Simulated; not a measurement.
# Phonons of Sr

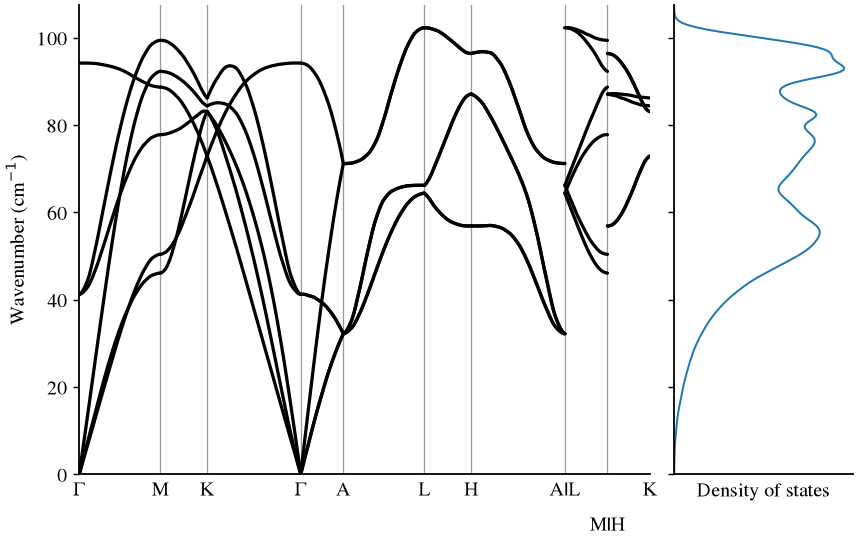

Sr, hexagonal, space group P6₃/mmc (No. 194), with a = 4.187 Å and c = 6.901 Å. The phonons were computed with PBEsol by density-functional perturbation theory on 3 × 3 × 2 wavevectors (a plane-wave cutoff of 420 eV and 9 × 9 × 4 k-points), at the computed lattice constants. The density of states beside it is slightly smoothed.

With two atoms in the primitive cell there are six branches, three of them acoustic. On the lines shown the spectrum ends at 102 cm⁻¹, at L. Half of the modes lie below 71.0 cm⁻¹. Along Γ–A, for example, the two lowest branches coincide: they are the transverse acoustic pair, which reaches 32.2 cm⁻¹ at A.

This is not the usual form of Sr, which has the space group Fm3̄m.

Cost of the run (DFPT phonons and electron-phonon coupling, PBEsol, Sr, 2 atoms, k-mesh 9×9×4, cutoff 420 eV, q-mesh 3×3×2, dense mesh 12×12×8): 3.3 min of wall time on 4 threads of Arm Neoverse V2, shared host.
